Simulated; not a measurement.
**C_O in MgO (Fm-3m), charge +1**

One charge state (+1) of a substitutional impurity in MgO (Fm-3m), run in a cell of 54 host atoms with 1 O taken out and 1 C put in.

Program: an electronic-structure code. Level of theory: plane-wave PAW DFT, r2SCAN; relaxation and single points of a defect supercell at fixed charge in a uniform background. Results are calculated unless marked as measured.

### 1. The starting structure

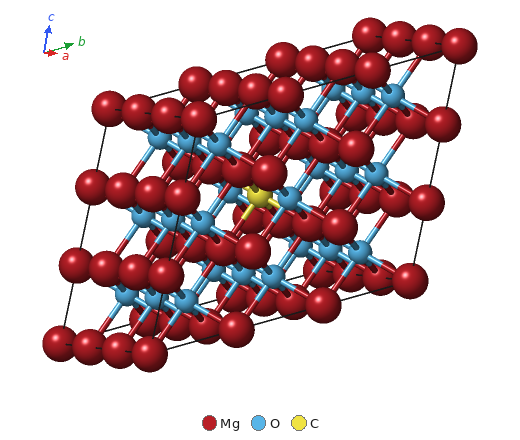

The cell as given, slightly off an axis (magnesium red, oxygen blue, carbon yellow). Bonds to atoms that aren't drawn are left out. Some periodic images of atoms are drawn too.

The cell holds 54 atoms: 27 Mg, 26 O and 1 C. Cell: a = 8.925 Å, b = 8.925 Å, c = 8.925 Å, α = 60.0°, β = 60.0°, γ = 60.0°. It derives from MgO (space group Fm-3m). Nearest the centre at fractional (0.500, 0.500, 0.500): C28 at 0.00 Å, Mg51 at 2.10 Å, Mg47 at 2.10 Å, Mg35 at 2.10 Å, Mg45 at 2.10 Å, Mg29 at 2.10 Å, Mg33 at 2.10 Å, O30 at 2.98 Å. The cell carries charge +1.

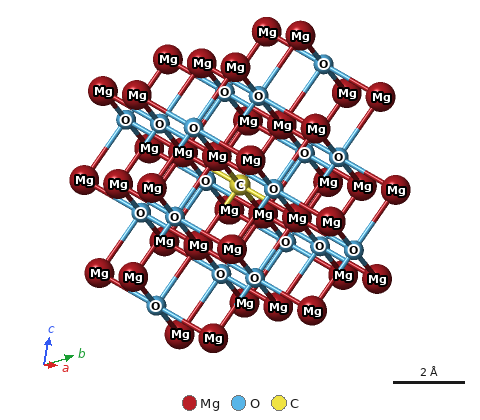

The atoms within 5 Å of the centre.

Structure file:

```xyz
54
Lattice="0.0000 6.3112 6.3112 6.3112 0.0000 6.3112 6.3112 6.3112 0.0000" Properties=species:S:1:pos:R:3 pbc="T T T"
Mg    0.0000    0.0000    0.0000
O     2.1037    2.1037    2.1037
Mg    2.1037    2.1037    0.0000
O     4.2075    4.2075    2.1037
Mg    4.2075    4.2075    0.0000
O     6.3112    6.3112    2.1037
Mg    2.1037    0.0000    2.1037
O     4.2075    2.1037    4.2075
Mg    4.2075    2.1037    2.1037
O     6.3112    4.2075    4.2075
Mg    6.3112    4.2075    2.1037
O     8.4150    6.3112    4.2075
Mg    4.2075    0.0000    4.2075
O     6.3112    2.1037    6.3112
Mg    6.3112    2.1037    4.2075
O     8.4150    4.2075    6.3112
Mg    8.4150    4.2075    4.2075
O    10.5187    6.3112    6.3112
Mg    0.0000    2.1037    2.1037
O     2.1037    4.2075    4.2075
Mg    2.1037    4.2075    2.1037
O     4.2075    6.3112    4.2075
Mg    4.2075    6.3112    2.1037
O     6.3112    8.4150    4.2075
Mg    2.1037    2.1037    4.2075
O     4.2075    4.2075    6.3112
Mg    4.2075    4.2075    4.2075
C     6.3112    6.3112    6.3112
Mg    6.3112    6.3112    4.2075
O     8.4150    8.4150    6.3112
Mg    4.2075    2.1037    6.3112
O     6.3112    4.2075    8.4150
Mg    6.3112    4.2075    6.3112
O     8.4150    6.3112    8.4150
Mg    8.4150    6.3112    6.3112
O    10.5187    8.4150    8.4150
Mg    0.0000    4.2075    4.2075
O     2.1037    6.3112    6.3112
Mg    2.1037    6.3112    4.2075
O     4.2075    8.4150    6.3112
Mg    4.2075    8.4150    4.2075
O     6.3112   10.5187    6.3112
Mg    2.1037    4.2075    6.3112
O     4.2075    6.3112    8.4150
Mg    4.2075    6.3112    6.3112
O     6.3112    8.4150    8.4150
Mg    6.3112    8.4150    6.3112
O     8.4150   10.5187    8.4150
Mg    4.2075    4.2075    8.4150
O     6.3112    6.3112   10.5187
Mg    6.3112    6.3112    8.4150
O     8.4150    8.4150   10.5187
Mg    8.4150    8.4150    8.4150
O    10.5187   10.5187   10.5187
```

The host's dielectric constants go in as inputs: 3.24 for the electrons alone, 10.37 with the ions, from a response run on this crystal (DFPT, PBEsol) at that run's own cell.

The cell's shortest repeat is 8.9 Å.

Spin is on, and the cell's moment is fixed at 1 μB.

### 2. Relaxation, r2SCAN

Random displacements of about 0.05 Å break the site symmetry at the start, so that the relaxation can reach a distorted minimum if there is one. Forces are taken at one point at (¼, ¼, ¼). The cell holds 1 electron fewer than the neutral one, with a uniform background that keeps it neutral on the whole. The electron count is odd, so at least one spin is unpaired; this run locks the moment at 1 μB.

Input file qp1_M1.relax/input.yaml:

```yaml
crystal:
  lattice:
    - [0.0, 2.10374764, 2.10374764]
    - [2.10374764, 0.0, 2.10374764]
    - [2.10374764, 2.10374764, 0.0]
  atoms:
    - { symbol: Mg, position: [0.0, 0.0, 0.0] }
    - { symbol: O, position: [0.5, 0.5, 0.5] }
  supercell: [3, 3, 3]
  defects: [{ substitution: { at: 27, symbol: C } }]
total_charge: 1
basis:
  ecutwfc: 500
  xc_grid: 2
hamiltonian:
  xc: r2scan
  pseudopotentials: { kind: paw, paw: { folder: soft_1 } }
kpoints:
  mp_grid: { grid: [1, 1, 1], shift: [0.25, 0.25, 0.25] }
magnetization:
  spin_polarized: true
  initial_magnetization: 1
  spin_locking: { lock_magnetization: hard }
scf:
  occupations: { method: fixed }
  max_iter: 80
output:
  forces: true
  charged_corrections: { epsilon: 3.24, static_epsilon: 10.37 }
relax:
  f_tol: 0.02
  max_steps: 80
  random_displacement: { amplitude: 0.05, seed: 6733 }
checkpoint:
  write: "../qp1_M1.relax.run"
  compress: false
  write_wavefunctions: true
  write_every: 100000
```

Started as:

```
$ dft run input.yaml --threads 4 --pin off --max-ram 15073MiB --backend cpu --events-out ev --progress --plain --runs-dir out
```

Numbers of over 12 decimals in the logs are rounded to 6 here.

The log of the run:

```text
[... repeated set-up lines and file paths are left out, and long positions are rounded to six places ...]
Warning: This run holds its total moment fixed (magnetization.spin_locking.lock_magnetization: hard) and mixes its density by anderson or broyden (scf.mixing.algorithm, typed or taken by auto). [...]
Engine: dft, aarch64-unknown-linux-gnu
Pseudopotentials: kind: paw
Pseudopotential: Mg, paw, valence charge 10, recommended cutoff 500 eV (meta_gga), soft_1/Mg.paw
Pseudopotential: O, paw, valence charge 6, recommended cutoff 500 eV (meta_gga), soft_1/O.paw
Pseudopotential: C, paw, valence charge 4, recommended cutoff 500 eV (meta_gga), soft_1/C.paw
Functional definition: r2SCAN
  parameter k0 = 0.174
  parameter k1 = 0.065
  parameter a1 = 4.9479
  exchange = r2scan_x(k0 = k0, k1 = k1, a1 = a1)
  correlation = r2scan_c
Crystal: 54 atoms, lattice volume = 502.776 Å³
Basis set: ecut = 500 eV, 12675 PW (Γ), exchange–correlation on 144×144×144 points (8 copies of the dense FFT grid, shifted against one another)
Bands: 269, of which v1, the nominal top of the filled ones, is band 215 counted from 1 (214 counted from 0)
Symmetry: 1 space group operations
k-points: 1
Non-local potential: Mg, projectors of the file, l = 0: 3, l = 1: 2, l = 2: 1
Non-local potential: O, projectors of the file, l = 0: 2, l = 1: 2, l = 2: 1
Non-local potential: C, projectors of the file, l = 0: 2, l = 1: 2, l = 2: 1
PAW form: soft (Blöchl's): semilocal exchange-correlation on the pseudo side does not see the compensation charge
PAW frozen core: Mg, regenerated for the run's functional (the file was generated under x = pbe(κ = 0.804, μ = 0.219515), c = pbe(β = 0.066725))
PAW frozen core: O, regenerated for the run's functional (the file was generated under x = pbe(κ = 0.804, μ = 0.219515), c = pbe(β = 0.066725))
PAW frozen core: C, regenerated for the run's functional (the file was generated under x = pbe(κ = 0.804, μ = 0.219515), c = pbe(β = 0.066725))
PAW one-centre angular grid: Mg, 302 points (default); XC on 224 Gauss nodes
PAW one-centre angular grid: O, 302 points (default); XC on 160 Gauss nodes
PAW one-centre angular grid: C, 302 points (default); XC on 219 of its mesh's 2255 points in the sphere
Initial density: superposition of atomic densities (chi_scale 0.1, normalization cell, long waves kept (reshape's long-wave potential 0.33 eV rms))
Starting moments: Σ|m| = 1 μB on 54 of 54 sites
Initial wavefunctions: pseudopotential atomic-orbital guess
Functional: x = r2scan, c = r2scan; τ floored in thin density (d = 2e-4 eV/Å³)
SCF iter   1: F=—  HF=-67131.777371 eV  |F-HF|=—  |Δ(HF+E_count)|=         —  Δρ=5.15e-2 (↑4.78e-2 ↓5.15e-2)  dr2=6.31e1  dr2_τ=7.13e-1  dr2_m=7.14e-2  M=1.000 μB ∫|m|=1.036 μB  β_m=1.20  ethr=3.10e-3  ⟨swp⟩=5.0  Hψ=1542  notcnv=0  defer=104
preconditioner: auto → Resta (q_TF=auto, 2.657 Å⁻¹)  ε∞=3.0  [insulator: Δε(μ)=0.046 eV  Ē_g=16.922 eV  n_scr=168 (ndim 8)  ℏωp=24.2 eV  f_vac=0.000  ε∞_Penn≈3.0]
spin=Collinear: Resta preconditioning applied to the charge; magnetization (m = ρ↑ − ρ↓) channel mixes plain (no charge-response kernel on spin).
SCF iter   2: F=—  HF=-67130.693480 eV  |F-HF|=—  |Δ(HF+E_count)|=    1.08e0  Δρ=3.30e-2 (↑3.13e-2 ↓3.30e-2)  dr2=1.25e1  dr2_τ=3.90e-1  dr2_m=2.97e-1  M=1.000 μB ∫|m|=1.245 μB  β_m=1.20  ethr=3.10e-3  ⟨swp⟩=4.0  Hψ=1010  notcnv=0  defer=105  κ⁻¹=1.0e0(r=1)
SCF iter   3: F=—  HF=-67132.717828 eV  |F-HF|=—  |Δ(HF+E_count)|=    2.02e0  Δρ=2.28e-2 (↑2.24e-2 ↓2.28e-2)  dr2=6.49e0  dr2_τ=5.93e-2  dr2_m=1.86e-2  M=1.000 μB ∫|m|=1.262 μB  β_m=1.20  ethr=2.90e-3  ⟨swp⟩=2.0  Hψ=739  notcnv=0  defer=105  κ⁻¹=3.0e-2(r=2)
SCF iter   4: F=—  HF=-67135.418970 eV  |F-HF|=—  |Δ(HF+E_count)|=    2.70e0  Δρ=1.33e-2 (↑1.33e-2 ↓1.33e-2)  dr2=1.98e0  dr2_τ=3.49e-2  dr2_m=1.50e-1  M=1.000 μB ∫|m|=2.015 μB  β_m=1.20  ethr=1.51e-3  ⟨swp⟩=3.0  Hψ=911  notcnv=0  defer=105  κ⁻¹=1.6e-2(r=3)
SCF iter   5: F=—  HF=-67136.219235 eV  |F-HF|=—  |Δ(HF+E_count)|=   8.00e-1  Δρ=8.16e-3 (↑8.16e-3 ↓8.07e-3)  dr2=8.82e-1  dr2_τ=1.23e-2  dr2_m=2.23e-2  M=1.000 μB ∫|m|=2.149 μB  β_m=1.20  ethr=4.61e-4  ⟨swp⟩=3.0  Hψ=679  notcnv=0  defer=105  κ⁻¹=5.3e-3(r=4)
SCF iter   6: F=—  HF=-67136.648315 eV  |F-HF|=—  |Δ(HF+E_count)|=   4.29e-1  Δρ=4.13e-3 (↑3.88e-3 ↓4.13e-3)  dr2=1.69e-1  dr2_τ=3.13e-3  dr2_m=1.09e-2  M=1.000 μB ∫|m|=2.231 μB  β_m=1.20  ethr=2.06e-4  ⟨swp⟩=3.0  Hψ=673  notcnv=0  defer=105  κ⁻¹=1.4e-3(r=5)
SCF iter   7: F=—  HF=-67136.764492 eV  |F-HF|=—  |Δ(HF+E_count)|=   1.16e-1  Δρ=2.33e-3 (↑2.33e-3 ↓2.32e-3)  dr2=8.00e-2  dr2_τ=1.00e-3  dr2_m=9.69e-4  M=1.000 μB ∫|m|=2.205 μB  β_m=1.20  ethr=3.95e-5  ⟨swp⟩=3.0  Hψ=679  notcnv=0  defer=105  κ⁻¹=5.6e-4(r=6)
SCF iter   8: F=—  HF=-67136.771669 eV  |F-HF|=—  |Δ(HF+E_count)|=   7.18e-3  Δρ=1.40e-3 (↑1.32e-3 ↓1.40e-3)  dr2=2.23e-2  dr2_τ=3.01e-4  dr2_m=3.37e-4  M=1.000 μB ∫|m|=2.211 μB  β_m=1.20  ethr=1.86e-5  ⟨swp⟩=3.0  Hψ=610  notcnv=0  defer=105  κ⁻¹=1.8e-4(r=7)
SCF iter   9: F=—  HF=-67136.775335 eV  |F-HF|=—  |Δ(HF+E_count)|=   3.67e-3  Δρ=6.00e-4 (↑5.27e-4 ↓6.00e-4)  dr2=3.06e-3  dr2_τ=3.70e-5  dr2_m=4.20e-4  M=1.000 μB ∫|m|=2.201 μB  β_m=1.20  ethr=5.20e-6  ⟨swp⟩=2.0  Hψ=607  notcnv=0  defer=105  κ⁻¹=2.3e-5(r=8)
SCF iter  10: F=—  HF=-67136.778396 eV  |F-HF|=—  |Δ(HF+E_count)|=   3.06e-3  Δρ=2.50e-4 (↑2.08e-4 ↓2.50e-4)  dr2=6.39e-4  dr2_τ=1.26e-5  dr2_m=2.47e-5  M=1.000 μB ∫|m|=2.205 μB  β_m=1.20  ethr=7.13e-7  ⟨swp⟩=3.0  Hψ=928  notcnv=0  defer=105  κ⁻¹=5.6e-5(r=8)
SCF iter  11: F=—  HF=-67136.779073 eV  |F-HF|=—  |Δ(HF+E_count)|=   6.76e-4  Δρ=1.28e-4 (↑1.28e-4 ↓1.14e-4)  dr2=1.11e-4  dr2_τ=3.18e-6  dr2_m=1.31e-5  M=1.000 μB ∫|m|=2.205 μB  β_m=1.20  ethr=1.49e-7  ⟨swp⟩=2.0  Hψ=610  notcnv=0  defer=105  κ⁻¹=1.6e-5(r=8)
SCF iter  12: F=—  HF=-67136.779367 eV  |F-HF|=—  |Δ(HF+E_count)|=   2.94e-4  Δρ=8.75e-5 (↑8.75e-5 ↓6.70e-5)  dr2=3.52e-5  dr2_τ=8.64e-7  dr2_m=1.12e-5  M=1.000 μB ∫|m|=2.203 μB  β_m=1.20  ethr=2.59e-8  ⟨swp⟩=2.0  Hψ=735  notcnv=0  defer=105  κ⁻¹=1.6e-5(r=8)
SCF iter  13: F=—  HF=-67136.779523 eV  |F-HF|=—  |Δ(HF+E_count)|=   1.56e-4  Δρ=5.86e-5 (↑5.86e-5 ↓4.99e-5)  dr2=8.60e-6  dr2_τ=2.52e-7  dr2_m=9.98e-6  M=1.000 μB ∫|m|=2.199 μB  β_m=1.20  ethr=2.33e-9  ⟨swp⟩=2.0  Hψ=1744  notcnv=0  κ⁻¹=7.1e-6(r=8)
SCF iter  14: F=—  HF=-67136.779658 eV  |F-HF|=—  |Δ(HF+E_count)|=   1.35e-4  Δρ=4.84e-5 (↑4.56e-5 ↓4.84e-5)  dr2=2.64e-6  dr2_τ=1.73e-7  dr2_m=9.19e-6  M=1.000 μB ∫|m|=2.196 μB  β_m=1.20  ethr=2.00e-9  ⟨swp⟩=5.0  Hψ=1557  notcnv=0  κ⁻¹=5.1e-6(r=8)
[...]
SCF iter   7: F=—  HF=-67138.664310 eV  |F-HF|=—  |Δ(HF+E_count)|=   3.81e-6  Δρ=7.85e-6 (↑7.85e-6 ↓5.01e-6)  dr2=1.75e-7  dr2_τ=4.67e-9  dr2_m=1.19e-7  M=1.000 μB ∫|m|=2.036 μB  β_m=1.20  ethr=4.13e-10  ⟨swp⟩=3.0  Hψ=925  notcnv=0  defer=96  κ⁻¹=2.2e-5(r=6)
SCF iter   8: F=—  HF=-67138.664312 eV  |F-HF|=—  |Δ(HF+E_count)|=   1.32e-6  Δρ=5.27e-6 (↑5.11e-6 ↓5.27e-6)  dr2=5.37e-8  dr2_τ=2.05e-9  dr2_m=1.05e-7  M=1.000 μB ∫|m|=2.036 μB  β_m=1.20  ethr=2.33e-11  ⟨swp⟩=5.0  Hψ=1613  notcnv=0  κ⁻¹=5.6e-6(r=7)
SCF iter   9: F=—  HF=-67138.664313 eV  |F-HF|=—  |Δ(HF+E_count)|=   1.19e-6  Δρ=5.10e-6 (↑4.50e-6 ↓5.10e-6)  dr2=3.52e-8  dr2_τ=1.54e-9  dr2_m=9.32e-8  M=1.000 μB ∫|m|=2.036 μB  β_m=1.20  ethr=1.25e-11  ⟨swp⟩=5.0  Hψ=1613  notcnv=0  κ⁻¹=7.6e-7(r=8)
SCF iter  10: F=—  HF=-67138.664315 eV  |F-HF|=—  |Δ(HF+E_count)|=   1.66e-6  Δρ=4.56e-6 (↑4.15e-6 ↓4.56e-6)  dr2=2.75e-8  dr2_τ=1.21e-9  dr2_m=7.79e-8  M=1.000 μB ∫|m|=2.036 μB  β_m=1.20  ethr=8.20e-12  ⟨swp⟩=5.0  Hψ=1721  notcnv=0  κ⁻¹=1.8e-6(r=8)
SCF iter  11: F=—  HF=-67138.664318 eV  |F-HF|=—  |Δ(HF+E_count)|=   3.18e-6  Δρ=3.59e-6 (↑3.38e-6 ↓3.59e-6)  dr2=2.28e-8  dr2_τ=8.75e-10  dr2_m=4.72e-8  M=1.000 μB ∫|m|=2.036 μB  β_m=1.20  ethr=6.40e-12  ⟨swp⟩=5.0  Hψ=1780  notcnv=0  κ⁻¹=2.8e-6(r=8)
SCF iter  12: F=—  HF=-67138.664321 eV  |F-HF|=—  |Δ(HF+E_count)|=   3.00e-6  Δρ=2.37e-6 (↑2.24e-6 ↓2.37e-6)  dr2=1.42e-8  dr2_τ=4.82e-10  dr2_m=1.80e-8  M=1.000 μB ∫|m|=2.036 μB  β_m=1.20  ethr=5.31e-12  ⟨swp⟩=5.0  Hψ=1780  notcnv=0  κ⁻¹=1.9e-5(r=8)
SCF iter  13: F=-67138.664322 eV  HF=-67138.664322 eV  |F-HF|=1.63e-8  |Δ(HF+E_count)|=   1.69e-6  Δρ=1.07e-6 (↑1.07e-6 ↓9.67e-7)  dr2=5.33e-9  dr2_τ=1.13e-10  dr2_m=1.93e-9  M=1.000 μB ∫|m|=2.035 μB  ethr=3.31e-12  ⟨swp⟩=6.0  Hψ=1782  notcnv=0
SCF 5 converged in 13 iterations: F = -67138.664322 eV  dr2 = 5.33e-9
relax step   5: F+E_penalty+E_count = -67138.66432250 eV  Δ(F+E_penalty+E_count) = -2.797e-3 eV  max|allowed force component| = 1.414e-2 eV/Å  Δτ_max = 0.0084 Å  (13 SCF iters, accepted)
NSCF: frozen V_eff on 1 k-points
the band table was solved once a step of the walk had ended and its energy, with any forces and stress, was formed, with the checks that follow a solve (2214 applications of the Hamiltonian). They found nothing against the state; [...]
iter 1 solved again at ethr=1.26e-12 eV; its pass at ethr=3.10e-3 eV (dr2=5.42e-9 eV) is discarded
SCF iter   1: F=—  HF=-67138.664322 eV  |F-HF|=—  |Δ(HF+E_count)|=         —  Δρ=1.07e-6 (↑1.07e-6 ↓9.67e-7)  dr2=5.32e-9  dr2_τ=1.13e-10  dr2_m=1.93e-9  M=1.000 μB ∫|m|=2.035 μB  β_m=1.20  ethr=1.26e-12  ⟨swp⟩=2.5  Hψ=1856  notcnv=0
SCF iter   2: F=-67138.664323 eV  HF=-67138.664322 eV  |F-HF|=1.31e-8  |Δ(HF+E_count)|=   1.38e-8  Δρ=8.76e-7 (↑8.76e-7 ↓8.27e-7)  dr2=2.88e-9  dr2_τ=7.14e-11  dr2_m=1.73e-9  M=1.000 μB ∫|m|=2.035 μB  ethr=1.24e-12  ⟨swp⟩=3.0  Hψ=1135  notcnv=0
SCF 6 converged in 2 iterations: F = -67138.664323 eV  dr2 = 2.88e-9
NSCF: frozen V_eff on 1 k-points
the band table was solved once a step of the walk had ended and its energy, with any forces and stress, was formed, with the checks that follow a solve (1571 applications of the Hamiltonian). They found nothing against the state; [...]
SCF converged after 2 iterations
Stability not checked: this state was not tested for a lower state beside it, because the mixer in use, unlike msr1, does not test its closes by its own steps (another_mixer; see scf.mixing.algorithm and scf.lower_state_search)
Magnetization: 1.0000 μB (215.0000 up, 214.0000 down)
Absolute magnetization: 2.0519 μB (∫|ρ↑−ρ↓|, with the PAW one-centre terms)
Spin contamination: 1.0096 ħ² per cell (⟨S²⟩ above its minimum at these occupations)
Per-site moments (μB) at R_I (Å): [(-6.6912845489611444e-6, 0.859447), (-0.000323198, 0.866144), (-2.5863924111350488e-5, 0.865664), [... 51 left out ...]
Free energy (F): -67138.664323 eV
Harris-Foulkes:  -67138.664322 eV  (|F-HF|=1.31e-8)
Internal energy: -67138.664323 eV  (E = F + TS)
E sigma→0 (E₀):  -67138.664323 eV
Fermi energy:    7.999367 (↑ 7.893824, ↓ 7.999367) eV
--- Per-component energies (eV) ---
  E_band       = -8416.458100
  E_kinetic    = 6506.043428
  E_local      = -45791.647126  (includes V_loc(G=0)·N_el)
  E_nonlocal   = 6632.634257
  E_hartree    = 15262.610427
  E_xc         = -2630.007133
  E_vxc        = -3784.030535  (∫ρ·V_xc dr)
  E_paw        = -12603.995911  (= ΣΔE_a)
  E_vpaw       = -2745.038491  (= ΣTr[D̂ρ^β])
  E_aug_tail   = 0.007162  (compensation charges beyond the density's cutoff)
  E_vtau       = 240.352132  (kinetic-family band-sum trace: ∫τ·v_τ [+ j·A + Jᵃ·Aᵃ] dr)
  E_ewald      = -34512.746565
  E_core_change = -1.562861  (= ΣΔE_core)
  E_smearing   = -0.000000  (= −TS)
  E_closure    = 0.000000  (closes the sum)
  E_deformation_potential = 18.385207  (in the stress; not in F)
  Σ components = -67138.664323   (vs F -67138.664323, Δ=0.00e0)
--- Forces (eV/Å), atoms counted from 1 ---
  atom   1  Mg    -0.00844721     0.00268469     0.00365375
  atom   2  O     -0.00298108    -0.00342045    -0.00559442
  [... 9 atoms left out ...]
  atom  12  O      0.00427755    -0.00033844     0.00540067
  [... 15 atoms left out ...]
  atom  28  C     -0.00254593     0.00510837     0.00426001
  atom  29  Mg    -0.00363796    -0.00024670    -0.00502684
  atom  30  O     -0.00034347    -0.00122463    -0.00268632
  [... 1 atom left out ...]
  atom  32  O      0.00247377    -0.00239400    -0.00267149
  atom  33  Mg     0.00154450    -0.00183673    -0.00232319
  [... 1 atom left out ...]
  atom  35  Mg    -0.00824059     0.00262986    -0.00238649
  [... 9 atoms left out ...]
  atom  45  Mg     0.00811599     0.00043254    -0.00368016
  [... 1 atom left out ...]
  atom  47  Mg     0.00790884    -0.00459271     0.00097182
  [... 3 atoms left out ...]
  atom  51  Mg    -0.00072518    -0.00661414    -0.01154374
  [... 3 atoms left out ...]
  max |Σ_I F_I| component: 4.24e-2 eV/Å
--- Charged-cell corrections in eV (Makov–Payne, q = +1.000 e, ε = 10.370) ---
  F (periodic)     = -67138.664323  (uncorrected; the corrections below are reported, never added to it)
  E_corr1          = +0.252188  (monopole, q²α_M/2εL)
  F Makov-Payne    = -67138.412134  (F + E_corr1; no measured alignment; for a localised charge, not one spread in a band: unchecked)
  no potential alignment in this run, which stands beside a crystal: run the host's input off dft write-host-input, and read the two finished runs by dft place-levels (neither reads a slab, a wire or a sheet, whose cell leaves a vacuum)
--- Band table (eV) ---
  k-point 0 ↑: bands = ["-67.2510", "-67.2494", "-67.2486", "-67.2478", [... 261 left out ...] "21.2199", "21.3175", "21.3224", "21.4181"]
  k-point 0 ↓: bands = ["-67.2440", "-67.2424", "-67.2416", "-67.2408", [... 261 left out ...] "21.2494", "21.3448", "21.3820", "21.4397"]
--- Relaxed structure (5 steps of the walk, 4 accepted, 0 SCFs on fresh bases) ---
  F+E_penalty+E_count = -67138.66432250 eV   max|allowed force component| = 1.414e-2 eV/Å
  atoms:
    - { symbol: Mg, position: [0.000382, 0.000321, -0.001150] }
    - { symbol: O, position: [0.166978, 0.166460, 0.165282] }
    [... 9 atoms left out ...]
    - { symbol: O, position: [0.167669, 0.500181, 0.831614] }
    [... 15 atoms left out ...]
    - { symbol: C, position: [0.500435, 0.500243, 0.498847] }
    - { symbol: Mg, position: [0.323293, 0.323834, 0.674959] }
    - { symbol: O, position: [0.500552, 0.500298, 0.831811] }
    [... 1 atom left out ...]
    - { symbol: O, position: [0.500610, 0.832502, 0.166423] }
    - { symbol: Mg, position: [0.323564, 0.676134, 0.321871] }
    [... 1 atom left out ...]
    - { symbol: Mg, position: [0.324288, 0.676759, 0.675971] }
    [... 9 atoms left out ...]
    - { symbol: Mg, position: [0.676668, 0.323778, 0.321606] }
    [... 1 atom left out ...]
    - { symbol: Mg, position: [0.677507, 0.324169, 0.675738] }
    [... 3 atoms left out ...]
    - { symbol: Mg, position: [0.677771, 0.676619, 0.322736] }
    [... 3 atoms left out ...]
```

Wall time 5.2 min (4 threads of Arm Neoverse V1, shared host); peak memory 2.4 GiB; 21 min of CPU time.

(Part 1 of 2 ends here.)

[Logs are printed without paths, hosts, clocks, repeated set-up lines and the standing remarks that a program may print on its own settings, such as how far it seeks lower states.]

[Hosts, paths, dates, database ids (printed as entryN), source tags and the programs' standing remarks are cut or masked in the printed files.]

[A defect's name tells the site on which it was built; relaxed atoms can leave that site.]

[For some hosts the program warned that the k-mesh of the response run may be too coarse for force constants and the static dielectric constant; such warnings are not shown here.]
